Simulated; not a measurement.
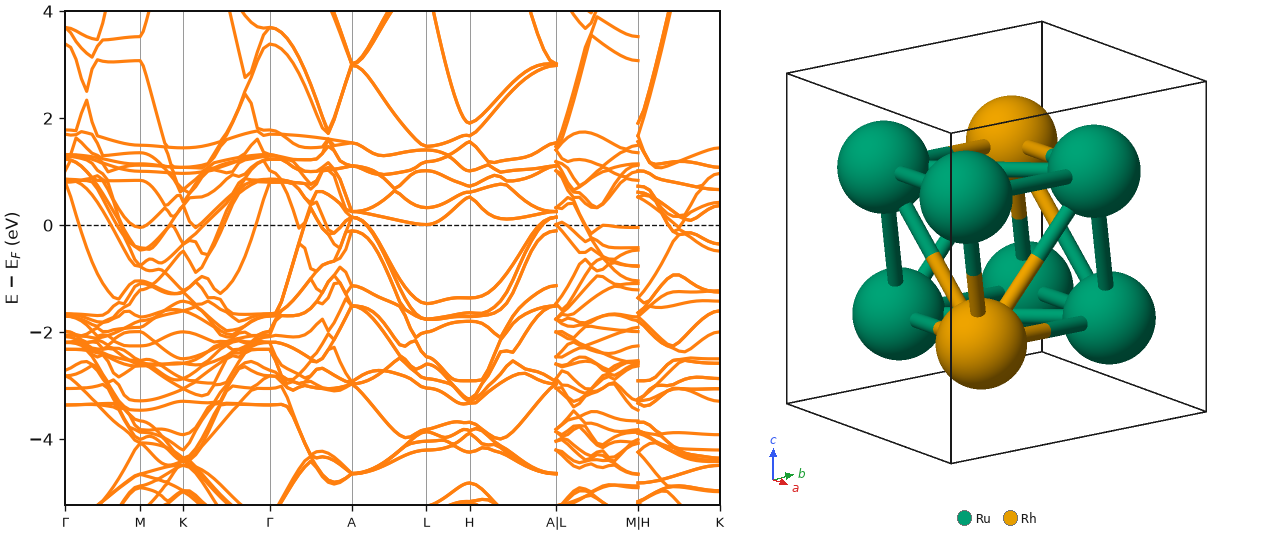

Describe the figure.

Band structure of Ru$_{3}$Rh, space group P6_3/mmc (No. 194), 8 atoms in the cell, beside the structure. DFT PBEsol, scalar-relativistic, plane waves, PAW, no spin polarisation, 12×12×10 k mesh, 420 eV cutoff, Gaussian smearing of 0.1 eV. Energies are counted from the Fermi level.

A metal: 8 bands cross the Fermi level along this path. At Γ the nearest levels lie 1.66 eV below and 0.80 eV above the Fermi level.

The cell is at −11 GPa in this functional.

Timing: the PBEsol single point behind this (8 atoms in its input) took 4.1 min on one thread of Intel Xeon Platinum 8259CL (Skylake/Cascade Lake), with a peak memory of 1.3 GiB. The host was shared, and the program was a development build.
